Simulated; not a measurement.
# Run report: NaHF2, single-point calculation

- system: NaHF2 (C2, 4 atoms in the cell)
- method: DFT, PBEsol, plane waves, PAW, no spin polarisation

The structure derives from a Materials Project entry. Some settings of this run were made unusual or wrong on purpose.

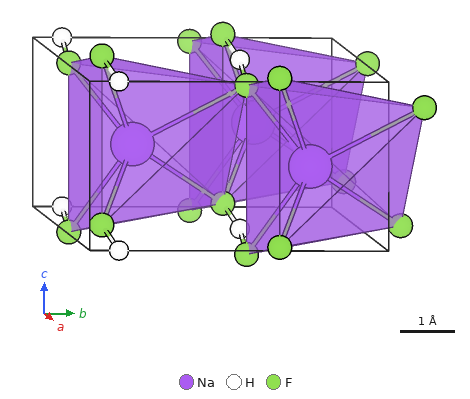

*The structure (polyhedral view of the cell 2 times as large as that of the calculation, set on its symmetry axes, seen at an oblique angle; polyhedra are completed across the faces of the cell). An atom can appear more than once, as a periodic image.*

Input file:
```yaml
crystal:
  lattice:
    - [2.49291894, -2.8769231321, -0.0212572762]
    - [2.49291894, 2.8769231321, -0.0212572762]
    - [-0.5349687182, 0.0, 3.1331106749]
  atoms:
    - { symbol: Na, position: [0.262054315, 0.737945685, 0.5] }
    - { symbol: H, position: [0.9024974812, 0.0975025188, 0.0] }
    - { symbol: F, position: [0.1287517106, 0.2892015067, 0.9033403716] }
    - { symbol: F, position: [0.7107984933, 0.8712482894, 0.0966596284] }
basis:
  ecutwfc: 420
kpoints:
  mp_grid: { grid: [6, 6, 8] }
hamiltonian:
  xc: pbesol
scf:
  occupations: { method: gaussian, width: 0.02 }
  convergence: { dr2_threshold: 1.0e-16 }
  max_iter: 60
output:
  forces: true
  eigenvalues: true
  stress: true
```

Run as:
```bash
dft run input.yaml --threads 1 --pin off --max-ram 2560MiB --backend cpu --events-out ev --progress --plain --runs-dir out
```

What the program printed:
```
Engine: dft, aarch64-unknown-linux-gnu
Pseudopotentials: kind: paw
Pseudopotential: Na, paw, valence charge 9, recommended cutoff 420 eV (normal), Na.paw
Pseudopotential: H, paw, valence charge 1, recommended cutoff 420 eV (normal), H.paw
Pseudopotential: F, paw, valence charge 7, recommended cutoff 420 eV (normal), F.paw
Functional definition: PBEsol
  exchange = pbesol_x
  correlation = pbesol_c
Crystal: 4 atoms, lattice volume = 44.876 Å³
Basis set: ecut = 420 eV, 887 PW (Γ), exchange–correlation on 54×54×48 points (8 copies of the dense FFT grid, shifted against one another)
Bands: 16, of which v1, the nominal top of the filled ones, is band 12 counted from 1 (11 counted from 0)
Symmetry: 2 space group operations
Space group: C2 (ITA 5), of the structure as read, at distance tolerance 3.6e-5 Å
k-points: 89 of 288 (time reversal used)
Non-local potential: Na, projectors of the file, l = 0: 3, l = 1: 2, l = 2: 1
Non-local potential: H, projectors of the file, l = 0: 2, l = 1: 1
Non-local potential: F, projectors of the file, l = 0: 2, l = 1: 2, l = 2: 1
PAW form: soft (Blöchl's): semilocal exchange-correlation on the pseudo side does not see the compensation charge
PAW frozen core: Na, regenerated for the run's functional, and the local potential with it (the file was generated under x = pbe(κ = 0.804, μ = 0.2195149727645171), c = pbe(β = 0.06672455060314922))
PAW frozen core: F, regenerated for the run's functional, and the local potential with it (the file was generated under x = pbe(κ = 0.804, μ = 0.2195149727645171), c = pbe(β = 0.06672455060314922))
PAW one-centre angular grid: Na, 110 points (default); XC on 64 Gauss nodes
PAW one-centre angular grid: H, 110 points (default); XC on 64 Gauss nodes
PAW one-centre angular grid: F, 110 points (default); XC on 64 Gauss nodes
Initial density: superposition of atomic densities (neutral atoms: chi_scale 0, normalization atom), corrected by the library's trained network
Initial wavefunctions: pseudopotential atomic-orbital guess
Functional: x = pbesol(κ = 0.804, μ = 0.12345679012345678), c = pbesol(β = 0.046)
SCF iter   1: F=—  HF=-3095.654880 eV  |F-HF|=—  |Δ(HF+E_count)|=         —  Δρ=1.01e-2  dr2=2.66e-2  ethr=1.77e-3  ⟨swp⟩=6.0  Hψ=6802  notcnv=0
preconditioner: auto → none  [insulator: Δε(μ)=6.424 eV  Ē_g=22.502 eV  σ=0.020 eV  W_gap=1.00  n_scr=12 (ndim 8)  ℏωp=26.0 eV  f_vac=0.195  D(μ)=0.00/eV (n_scr^D=0)  ε∞_Penn≈2.3]
SCF iter   2: F=—  HF=-3095.648758 eV  |F-HF|=—  |Δ(HF+E_count)|=   6.12e-3  Δρ=3.83e-3  dr2=3.37e-3  ethr=1.11e-4  ⟨swp⟩=2.1  Hψ=3258  notcnv=0
SCF iter   3: F=—  HF=-3095.647829 eV  |F-HF|=—  |Δ(HF+E_count)|=   9.29e-4  Δρ=6.62e-4  dr2=7.53e-5  ethr=1.40e-5  ⟨swp⟩=2.0  Hψ=2345  notcnv=0
SCF iter   4: F=—  HF=-3095.647977 eV  |F-HF|=—  |Δ(HF+E_count)|=   1.48e-4  Δρ=1.50e-4  dr2=3.53e-6  ethr=3.14e-7  ⟨swp⟩=2.7  Hψ=2552  notcnv=0
SCF iter   5: F=—  HF=-3095.647987 eV  |F-HF|=—  |Δ(HF+E_count)|=   9.94e-6  Δρ=1.48e-5  dr2=3.20e-8  ethr=1.47e-8  ⟨swp⟩=2.5  Hψ=2520  notcnv=0
SCF iter   6: F=—  HF=-3095.647987 eV  |F-HF|=—  |Δ(HF+E_count)|=   1.56e-9  Δρ=1.98e-6  dr2=8.43e-10  ethr=1.33e-10  ⟨swp⟩=2.3  Hψ=2345  notcnv=0
SCF iter   7: F=—  HF=-3095.647987 eV  |F-HF|=—  |Δ(HF+E_count)|=   1.71e-9  Δρ=2.67e-7  dr2=1.45e-11  ethr=3.51e-12  ⟨swp⟩=2.6  Hψ=2501  notcnv=0
SCF iter   8: F=—  HF=-3095.647987 eV  |F-HF|=—  |Δ(HF+E_count)|=  4.91e-11  Δρ=4.29e-8  dr2=4.54e-13  ethr=6.06e-14 (applied; sched 1.00e-12)  ⟨swp⟩=2.0  Hψ=2417  notcnv=0
SCF iter   9: F=—  HF=-3095.647987 eV  |F-HF|=—  |Δ(HF+E_count)|=  4.55e-13  Δρ=5.46e-9  dr2=5.78e-15  ethr=1.89e-15 (applied; sched 1.00e-12)  ⟨swp⟩=2.2  Hψ=2410  notcnv=0
SCF iter  10: F=—  HF=-3095.647987 eV  |F-HF|=—  |Δ(HF+E_count)|=  9.09e-13  Δρ=8.05e-10  dr2=1.25e-16  ethr=2.41e-17 (applied; sched 1.00e-12)  ⟨swp⟩=2.5  Hψ=2537  notcnv=0
SCF iter  11: F=-3095.647987 eV  HF=-3095.647987 eV  |F-HF|=0.00e0  |Δ(HF+E_count)|=  4.55e-13  Δρ=1.41e-10  dr2=4.43e-18  ethr=1.00e-12  ⟨swp⟩=2.1  Hψ=2855  notcnv=0
SCF 1 converged in 11 iterations: F = -3095.647987 eV  dr2 = 4.43e-18
  greatest PAW one-centre occupation: 0.999 electrons in one spin orbital (limit 2), on the Na atom at site 0 (counted from 0), in its partial waves of l = 0
```

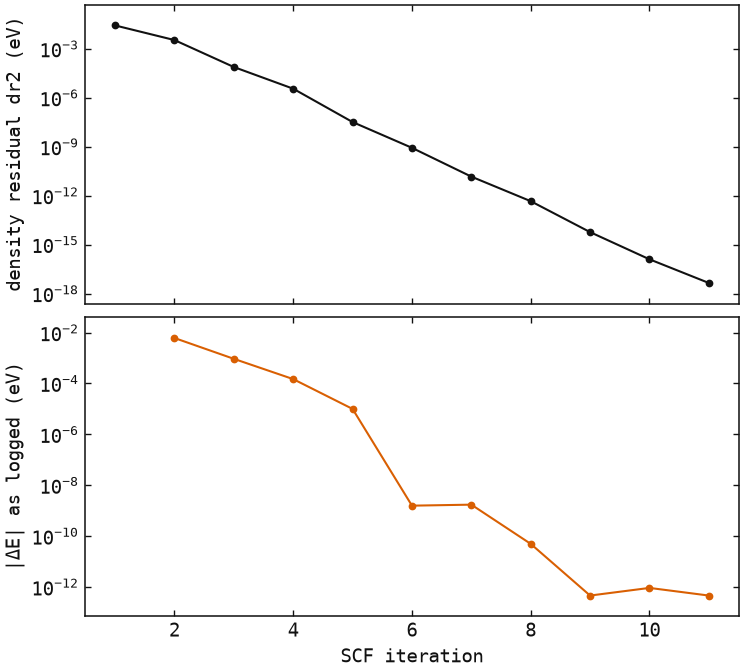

*Convergence of the self-consistent field: density residual dr2 and size of the energy change against the SCF iteration.*

The residual falls at every step.

```
SCF converged after 11 iterations
Free energy (F): -3095.647987 eV
Harris-Foulkes:  -3095.647987 eV  (|F-HF|=0.00e0)
Internal energy: -3095.647987 eV  (E = F + TS)
E sigma→0 (E₀):  -3095.647987 eV
Fermi energy:    2.355229 eV
--- Per-component energies (eV) ---
  E_band       = -328.952811
  E_kinetic    = 547.378617
  E_local      = -2540.816375  (includes V_loc(G=0)·N_el)
  E_nonlocal   = 265.063672
  E_hartree    = 917.618733
  E_xc         = -204.867696
  E_vxc        = -264.414619  (∫ρ·V_xc dr)
  E_paw        = -641.439420  (= ΣΔE_a)
  E_vpaw       = -171.404872  (= ΣTr[D̂ρ^β])
  E_aug_tail   = 0.003299  (compensation charges beyond the density's cutoff)
  E_ewald      = -1438.728397
  E_core_change = 0.139579  (= ΣΔE_core)
  E_smearing   = -0.000000  (= −TS)
  E_closure    = -0.000000  (closes the sum)
  Σ components = -3095.647987   (vs F -3095.647987, Δ=0.00e0)
--- Forces (eV/Å), atoms counted from 1 ---
  atom   1  Na     0.00000000    -0.00008835     0.00000000
  atom   2  H      0.00000000     0.00071072    -0.00000000
  atom   3  F     -0.00058735    -0.00031122     0.00012739
  atom   4  F      0.00058735    -0.00031122    -0.00012739
  max |Σ_I F_I| component: 7.28e-8 eV/Å
--- Stress (GPa, compression-positive) ---
       -0.008220       0.000000       0.002002
        0.000000      -0.003542      -0.000000
        0.002002      -0.000000      -0.005781
  P = ⅓ Tr σ = -0.0058 GPa (-0.058 kbar)
--- Band table (eV; the first three rows and the last of 89) ---
  k-point 0: bands = ["-47.8749", "-21.6771", "-20.3886", "-19.9674", "-19.9236", "-19.7370", "-5.8327", "-1.9402", "-1.6456", "-1.6039", "-1.4166", "-1.3495", "5.6370", "12.1521", "14.7847", "15.6418"]
  k-point 1: bands = ["-47.8740", "-21.6764", "-20.3708", "-19.9651", "-19.9123", "-19.7541", "-5.8369", "-1.9923", "-1.8602", "-1.6135", "-1.4559", "-1.2819", "6.0203", "12.2464", "14.6148", "15.2907"]
  k-point 2: bands = ["-47.8717", "-21.6755", "-20.3220", "-19.9593", "-19.8837", "-19.8013", "-5.8505", "-2.4664", "-1.8859", "-1.6365", "-1.4677", "-1.2861", "7.0164", "12.3666", "13.5096", "15.5169"]
  k-point 88: bands = ["-47.8675", "-21.4338", "-20.3655", "-19.9746", "-19.9478", "-19.9031", "-6.0851", "-2.6832", "-2.6568", "-1.6819", "-1.4029", "-1.0063", "10.8352", "13.1906", "13.2650", "13.5772"]
```

Outcome:

```tsv
quantity	value
outcome	converged
space group (tolerance 0.01 Å)	C2 (5)
electrons treated	24
free energy	−3095.6480 eV
Fermi energy	2.355 eV
gap on the k-point mesh	6.56 eV
pressure	−0.01 GPa
largest force (length of the vector)	0.001 eV/Å
hardware	1 thread of Arm Neoverse V2, 24 GiB of memory available, shared host
wall time	7.4 s
peak memory	0.32 GiB
```

Notes:

The input was spoiled on purpose: an extremely tight threshold (`scf.convergence.dr2_threshold`). The threshold was met all the same, at the cost of more iterations.
